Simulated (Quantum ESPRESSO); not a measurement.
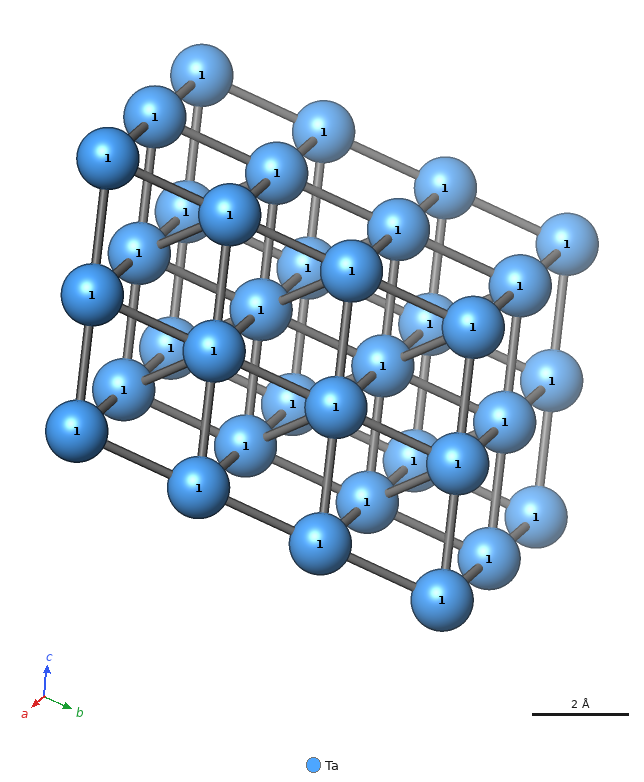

**Figure 1.** The structure as given in the input (ball-and-stick view of the cell of the calculation, repeated 2 × 3 × 2, seen slightly off an axis; atoms are numbered from 1 in the order of the input). An atom can appear more than once, as a periodic image. Near neighbours in the periodic cell (some may lie outside the picture): Ta has 8 Ta at 2.82 to 2.88 Å.

# Ta: relaxation of cell and atoms (part 1 of 3)

Ta (P-1, 1 atom in the cell), computed with Kohn-Sham DFT of a periodic cell, PBEsol with rVV10, GBRV 1.5 LDA, no spin polarisation (Quantum ESPRESSO 7.5).

The structure derives from an entry of the Crystallography Open Database.

### Input
```
&CONTROL
  calculation = 'vc-relax'
  prefix = 'pwscf'
  outdir = './tmp'
  pseudo_dir = './pseudo'
  tprnfor = .true.
  tstress = .true.
  disk_io = 'low'
  nstep = 40
  forc_conv_thr = 0.0004
  etot_conv_thr = 1d-05
/
&SYSTEM
  ibrav = 0
  nat = 1
  ntyp = 1
  ecutwfc = 45
  ecutrho = 360
  nbnd = 12
  input_dft = 'sla+pw+psx+psc+vv10'
  occupations = 'smearing'
  smearing = 'fd'
  degauss = 0.01469973
/
&ELECTRONS
  conv_thr = 2d-10
  electron_maxstep = 120
  mixing_beta = 0.5
/
&IONS
  ion_dynamics = 'bfgs'
/
&CELL
  cell_dynamics = 'bfgs'
  press = 0
  press_conv_thr = 0.3
/
ATOMIC_SPECIES
Ta   180.9479 ta_lda_v1.uspp.F.UPF
CELL_PARAMETERS angstrom
  -1.7138403400    1.6638007000    1.6059510000
   1.6932035700   -1.6823021200    1.6038156500
   1.6862236500    1.6546854300   -1.6244524300
ATOMIC_POSITIONS crystal
Ta     0.0000000000    0.0000000000    0.0000000000
K_POINTS automatic
6 6 6 1 1 1
```

Machine: 1 thread of Intel Xeon Gold (Sapphire Rapids), 16 GiB of memory available, shared host.

Run as:
```bash
OMP_NUM_THREADS=1 pw.x -in pw.in > pw.out
```

### The program's output
```
This program is part of the open-source Quantum ESPRESSO suite
     for quantum simulation of materials; please cite
         "P. Giannozzi et al., J. Phys.:Condens. Matter 21 395502 (2009);
         "P. Giannozzi et al., J. Phys.:Condens. Matter 29 465901 (2017);
         "P. Giannozzi et al., J. Chem. Phys. 152 154105 (2020);
          URL
     in publications or presentations arising from this work. More details at

     IMPORTANT: XC functional enforced from input :
     Exchange-correlation= SLA+PW+PSX+PSC+VV10
                           (   1   4  10   8  26   0   0)
     Any further DFT definition will be discarded
     Please, verify this is what you really want

     Message from routine setup:
     using ibrav=0 with symmetry is DISCOURAGED, use correct ibrav instead

     G-vector sticks info
     --------------------
     sticks:   dense  smooth     PW     G-vecs:    dense   smooth      PW
     Sum         789     391    145                14031     4971    1125

     Using Slab Decomposition

     bravais-lattice index     =            0
     lattice parameter (alat)  =       5.4392  a.u.
     unit-cell volume          =     121.4402 (a.u.)^3
     number of atoms/cell      =            1
     number of atomic types    =            1
     number of electrons       =        13.00
     number of Kohn-Sham states=           12
     kinetic-energy cutoff     =      45.0000  Ry
     charge density cutoff     =     360.0000  Ry
     scf convergence threshold =      2.0E-10
     mixing beta               =       0.5000
     number of iterations used =            8  plain     mixing
     energy convergence thresh.=      1.0E-05
     force convergence thresh. =      4.0E-04
     press convergence thresh. =      3.0E-01
     Exchange-correlation= SLA+PW+PSX+PSC+VV10
                           (   1   4  10   8  26   0   0)
     nstep                     =           40

     celldm(1)=   5.439182  celldm(2)=   0.000000  celldm(3)=   0.000000
     celldm(4)=   0.000000  celldm(5)=   0.000000  celldm(6)=   0.000000

     crystal axes: (cart. coord. in units of alat)
               a(1) = (  -0.595437   0.578052   0.557953 )
               a(2) = (   0.588267  -0.584479   0.557211 )
               a(3) = (   0.585842   0.574885  -0.564381 )

     reciprocal axes: (cart. coord. in units 2 pi/alat)
               b(1) = (  0.012637  0.872484  0.901839 )
               b(2) = (  0.857319  0.012165  0.902311 )
               b(3) = (  0.858921  0.874558  0.010563 )

     PseudoPot. # 1 for Ta read from file:
     ta_lda_v1.uspp.F.UPF
     Pseudo is Ultrasoft + core correction, Zval = 13.0
     Generated by new atomic code, or converted to UPF format
     Using radial grid of  921 points,  7 beta functions with:
                l(1) =   0
                l(2) =   0
                l(3) =   1
                l(4) =   1
                l(5) =   2
                l(6) =   2
                l(7) =   3
     Q(r) pseudized with  6 coefficients,  rinner =    1.300   1.300   1.300
                                                       1.300   1.300   1.300
                                                       1.300

     atomic species   valence    mass     pseudopotential
     Ta               13.00   180.94790     Ta( 1.00)

      2 Sym. Ops., with inversion, found

   Cartesian axes

     site n.     atom                  positions (alat units)
         1        Ta     tau(   1) = (   0.0000000   0.0000000   0.0000000  )

     number of k points=   108  Fermi-Dirac smearing, width (Ry)=  0.0147

     Number of k-points >= 100: set verbosity='high' to print them.

     Dense  grid:    14031 G-vectors     FFT dimensions: (  36,  36,  36)

     Smooth grid:     4971 G-vectors     FFT dimensions: (  24,  24,  24)

     Initial potential from superposition of free atoms

     starting charge      12.9991, renormalised to      13.0000

     negative rho (up, down):  9.198E-02 0.000E+00

Carrying out rVV10 run using the following parameters:
Nqs =      20    Nr_points =    1024   r_max =   100.000
b_value =  6.30000    beta =  0.00901
     q_mesh =  0.00010000  0.00030000  0.00058939  0.00100810
               0.00161396  0.00249058  0.00375900  0.00559430
               0.00824984  0.01209221  0.01765183  0.02569619
               0.03733578  0.05417739  0.07854596  0.11380545
               0.16482331  0.23864234  0.34545298  0.50000000

Gradients computed in Reciprocal space

     Starting wfcs are   13 randomized atomic wfcs

     Self-consistent Calculation

     iteration #  1     ecut=    45.00 Ry     beta= 0.50
     Davidson diagonalization with overlap
     ethr =  1.00E-02,  avg # of iterations =  3.8

     Threshold (ethr) on eigenvalues was too large:
     Diagonalizing with lowered threshold

     Davidson diagonalization with overlap
     ethr =  1.76E-04,  avg # of iterations =  1.8

     negative rho (up, down):  9.452E-02 0.000E+00

     total energy              =    -141.88874342 Ry
     estimated scf accuracy    <       0.02372881 Ry

     iteration #  2     ecut=    45.00 Ry     beta= 0.50
     Davidson diagonalization with overlap
     ethr =  1.83E-04,  avg # of iterations =  1.9

     negative rho (up, down):  9.649E-02 0.000E+00

     total energy              =    -141.89056975 Ry
     estimated scf accuracy    <       0.00177567 Ry

     iteration #  3     ecut=    45.00 Ry     beta= 0.50
     Davidson diagonalization with overlap
     ethr =  1.37E-05,  avg # of iterations =  2.2

     negative rho (up, down):  9.760E-02 0.000E+00

     total energy              =    -141.89073062 Ry
     estimated scf accuracy    <       0.00013053 Ry

     iteration #  4     ecut=    45.00 Ry     beta= 0.50
     Davidson diagonalization with overlap
     ethr =  1.00E-06,  avg # of iterations =  1.4

     negative rho (up, down):  9.756E-02 0.000E+00

     total energy              =    -141.89073465 Ry
     estimated scf accuracy    <       0.00000151 Ry

     iteration #  5     ecut=    45.00 Ry     beta= 0.50
     Davidson diagonalization with overlap
     ethr =  1.16E-08,  avg # of iterations =  2.0

     negative rho (up, down):  9.758E-02 0.000E+00

     total energy              =    -141.89073475 Ry
     estimated scf accuracy    <       0.00000014 Ry

     iteration #  6     ecut=    45.00 Ry     beta= 0.50
     Davidson diagonalization with overlap
     ethr =  1.05E-09,  avg # of iterations =  2.0

     negative rho (up, down):  9.758E-02 0.000E+00

     total energy              =    -141.89073477 Ry
     estimated scf accuracy    <          2.1E-09 Ry

     iteration #  7     ecut=    45.00 Ry     beta= 0.50
     Davidson diagonalization with overlap
     ethr =  1.59E-11,  avg # of iterations =  1.0

     negative rho (up, down):  9.757E-02 0.000E+00

     total energy              =    -141.89073477 Ry
     estimated scf accuracy    <          6.3E-10 Ry

     iteration #  8     ecut=    45.00 Ry     beta= 0.50
     Davidson diagonalization with overlap
     ethr =  4.86E-12,  avg # of iterations =  1.0

     negative rho (up, down):  9.757E-02 0.000E+00

     End of self-consistent calculation

     Number of k-points >= 100: set verbosity='high' to print the bands.

     the Fermi energy is    18.4732 ev

!    total energy              =    -141.89073477 Ry
     estimated scf accuracy    <          2.2E-12 Ry
     smearing contrib. (-TS)   =      -0.01030416 Ry
     internal energy E=F+TS    =    -141.88043061 Ry

     The total energy is F=E-TS. E is the sum of the following terms:
     one-electron contribution =     -15.46556739 Ry
     hartree contribution      =      14.16714176 Ry
     xc contribution           =     -42.01728456 Ry
     ewald contribution        =     -98.56472043 Ry

     convergence has been achieved in   8 iterations

     negative rho (up, down):  9.757E-02 0.000E+00

     Forces acting on atoms (cartesian axes, Ry/au):

     atom    1 type  1   force =     0.00000000    0.00000000    0.00000000

     Total force =     0.000000     Total SCF correction =     0.000000

     Computing stress (Cartesian axis) and pressure

     negative rho (up, down):  9.757E-02 0.000E+00
          total   stress  (Ry/bohr**3)                   (kbar)     P=      -88.27
  -0.00084263   0.00009166   0.00007508         -123.95       13.48       11.04
   0.00009166  -0.00063593   0.00006734           13.48      -93.55        9.91
   0.00007508   0.00006734  -0.00032155           11.04        9.91      -47.30

     BFGS Geometry Optimization
     Energy error            =      3.9E-03 Ry
     Gradient error          =      0.0E+00 Ry/Bohr
     Cell gradient error     =      1.2E+02 kbar

     number of scf cycles    =   1
     number of bfgs steps    =   0

     enthalpy           new  =    -141.8907347749 Ry

     new trust radius        =       0.0468854544 bohr
     new conv_thr            =       0.0000000002 Ry

     new unit-cell volume =    116.05008 a.u.^3 (    17.19685 Ang^3 )
     density =     17.47245 g/cm^3

CELL_PARAMETERS (angstrom)
  -1.670910234   1.636125579   1.592625094
   1.656690600  -1.648976790   1.591269139
   1.651444667   1.629508144  -1.605443256

ATOMIC_POSITIONS (crystal)
Ta               0.0000000000        0.0000000000        0.0000000000

     NEW-OLD atomic charge density approx. for the potential
     New effective cutoffs (rho, wfc):  375.96   47.02

     negative rho (up, down):  9.759E-02 0.000E+00

     Self-consistent Calculation

     iteration #  1     ecut=    45.00 Ry     beta= 0.50
     Davidson diagonalization with overlap
     ethr =  1.00E-06,  avg # of iterations =  5.1

     negative rho (up, down):  9.761E-02 0.000E+00

     total energy              =    -141.89283044 Ry
     estimated scf accuracy    <       0.00010303 Ry

     iteration #  2     ecut=    45.00 Ry     beta= 0.50
     Davidson diagonalization with overlap
     ethr =  7.93E-07,  avg # of iterations =  2.0

     negative rho (up, down):  9.759E-02 0.000E+00

     total energy              =    -141.89283840 Ry
     estimated scf accuracy    <       0.00000774 Ry

     iteration #  3     ecut=    45.00 Ry     beta= 0.50
     Davidson diagonalization with overlap
     ethr =  5.95E-08,  avg # of iterations =  1.8

     negative rho (up, down):  9.756E-02 0.000E+00

     total energy              =    -141.89283895 Ry
     estimated scf accuracy    <       0.00000050 Ry

     iteration #  4     ecut=    45.00 Ry     beta= 0.50
     Davidson diagonalization with overlap
     ethr =  3.82E-09,  avg # of iterations =  1.0

     negative rho (up, down):  9.756E-02 0.000E+00

     total energy              =    -141.89283897 Ry
     estimated scf accuracy    <          2.0E-09 Ry

     iteration #  5     ecut=    45.00 Ry     beta= 0.50
     Davidson diagonalization with overlap
     ethr =  1.51E-11,  avg # of iterations =  2.0

     negative rho (up, down):  9.756E-02 0.000E+00

     total energy              =    -141.89283897 Ry
     estimated scf accuracy    <          2.2E-10 Ry

     iteration #  6     ecut=    45.00 Ry     beta= 0.50
     Davidson diagonalization with overlap
     ethr =  1.67E-12,  avg # of iterations =  1.0

     negative rho (up, down):  9.756E-02 0.000E+00

     End of self-consistent calculation

     Number of k-points >= 100: set verbosity='high' to print the bands.

     the Fermi energy is    19.4300 ev

!    total energy              =    -141.89283897 Ry
     estimated scf accuracy    <          6.9E-12 Ry
     smearing contrib. (-TS)   =      -0.00943468 Ry
     internal energy E=F+TS    =    -141.88340429 Ry

     The total energy is F=E-TS. E is the sum of the following terms:
     one-electron contribution =     -13.37265431 Ry
     hartree contribution      =      13.64309351 Ry
     xc contribution           =     -42.08121954 Ry
     ewald contribution        =    -100.07262394 Ry

     convergence has been achieved in   6 iterations

     negative rho (up, down):  9.756E-02 0.000E+00

     Forces acting on atoms (cartesian axes, Ry/au):

     atom    1 type  1   force =     0.00000000    0.00000000    0.00000000

     Total force =     0.000000     Total SCF correction =     0.000000

     Computing stress (Cartesian axis) and pressure

     negative rho (up, down):  9.756E-02 0.000E+00
          total   stress  (Ry/bohr**3)                   (kbar)     P=        4.67
  -0.00018663   0.00008113   0.00006203          -27.45       11.94        9.12
   0.00008113  -0.00001190   0.00005565           11.94       -1.75        8.19
   0.00006203   0.00005565   0.00029371            9.12        8.19       43.21

     Energy error            =      2.1E-03 Ry
     Gradient error          =      0.0E+00 Ry/Bohr
     Cell gradient error     =      4.3E+01 kbar

     number of scf cycles    =   2
     number of bfgs steps    =   1

     enthalpy           old  =    -141.8907347749 Ry
     enthalpy           new  =    -141.8928389730 Ry

     CASE: enthalpy          _new < enthalpy          _old

     new trust radius        =       0.0179579019 bohr
     new conv_thr            =            2.0E-12 Ry

     new unit-cell volume =    115.65902 a.u.^3 (    17.13890 Ang^3 )
     density =     17.53153 g/cm^3

CELL_PARAMETERS (angstrom)
  -1.650922413   1.630830145   1.602956013
   1.642789066  -1.638356728   1.602367447
   1.639705307   1.627140974  -1.610442036

ATOMIC_POSITIONS (crystal)
Ta               0.0000000000        0.0000000000        0.0000000000

     NEW-OLD atomic charge density approx. for the potential
     New effective cutoffs (rho, wfc):  382.65   47.85
```

Timing: the Quantum ESPRESSO run behind this took 55 s of wall time on one thread of Intel Xeon Gold 6455B (Sapphire Rapids). The machine was shared with other jobs, which can slow a run.
